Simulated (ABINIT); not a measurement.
# The band structure of MgO

MgO in the hexagonal space group P6₃/mmc, a = 3.486 Å and c = 4.178 Å. The plot shows bands taken from an LDA calculation by ABINIT (a plane-wave cutoff of 1034 eV). Dots are the computed points. Zero is the top of the valence band.

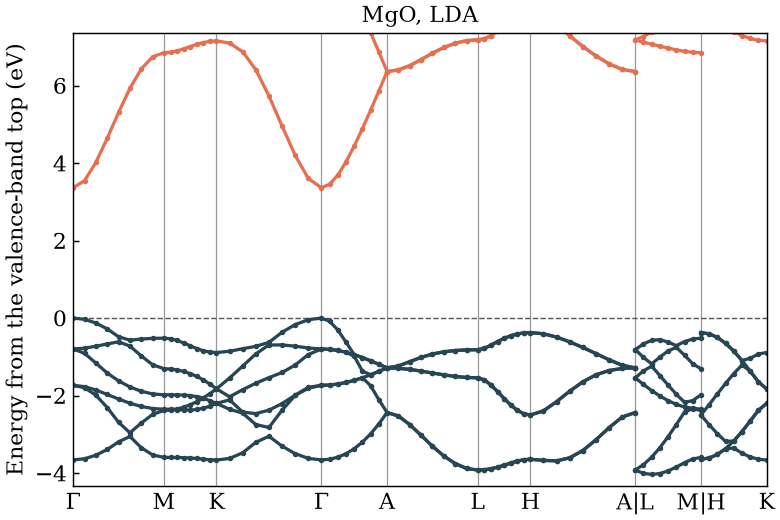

**Where on the path does the valence band peak?** At Γ.

**Where does the lowest empty state lie?** At Γ.

**Is the gap on this path direct, and how large is it?** Direct, 3.37 eV.

Gaps from LDA tend to fall short of measured ones, often by a third or more. MgO normally takes another structure (Fm3̄m).

Wall times in the study that this comes from, which may hold more runs than are used here (ABINIT, LDA, MgO, 4 atoms, cutoff 38 Ha), all on 4 MPI ranks of Arm Neoverse V1, shared host:

| run | k-mesh | wall time |
| --- | --- | --- |
| SCF | 6×6×6 | 20 s |
| bands | – | 21 s |

Each time is that of one step. Some steps read the files of earlier runs, which need not all be listed here.
